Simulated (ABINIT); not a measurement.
# Bands of MgO₂ along high-symmetry lines

MgO₂ (space group R3̄m, No. 166), with a = 3.210 Å and c = 10.482 Å. The bands below were taken from an LDA calculation by ABINIT (a plane-wave cutoff of 1034 eV). Dots are the computed points. Zero is the top of the valence band.

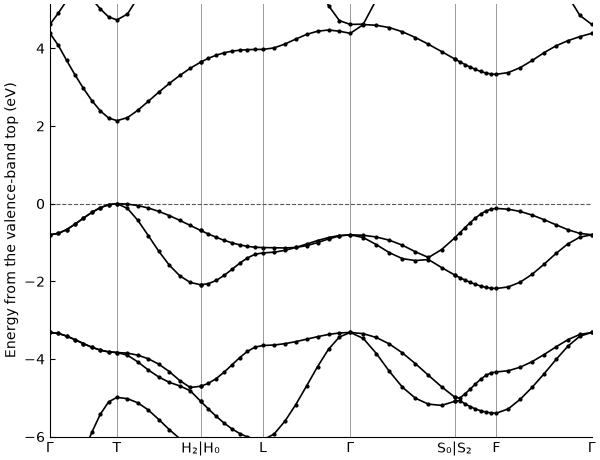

## Read from the plot

1. Where on the path is the highest filled state?
2. Where does the lowest empty state lie?
3. Is the gap on this path direct, and how large is it?

## Answers

1. At T.
2. At T.
3. Direct, 2.14 eV.

Gaps from LDA tend to fall short of measured ones, often by a third or more. The structure is taken as given: this run doesn't tell whether it is the form that the compound takes at room conditions.

Wall times in the study that this comes from, which may hold more runs than are used here (ABINIT, LDA, MgO2, 3 atoms, cutoff 38 Ha), all on 8 MPI ranks of Intel Xeon Platinum 8375C at 2.90GHz (Ice Lake), shared host:

| run | k-mesh | wall time |
| --- | --- | --- |
| SCF | 8×8×8 | 37 s |
| bands | – | 17 s |

Each time is that of one step. Some steps read the files of earlier runs, which need not all be listed here.
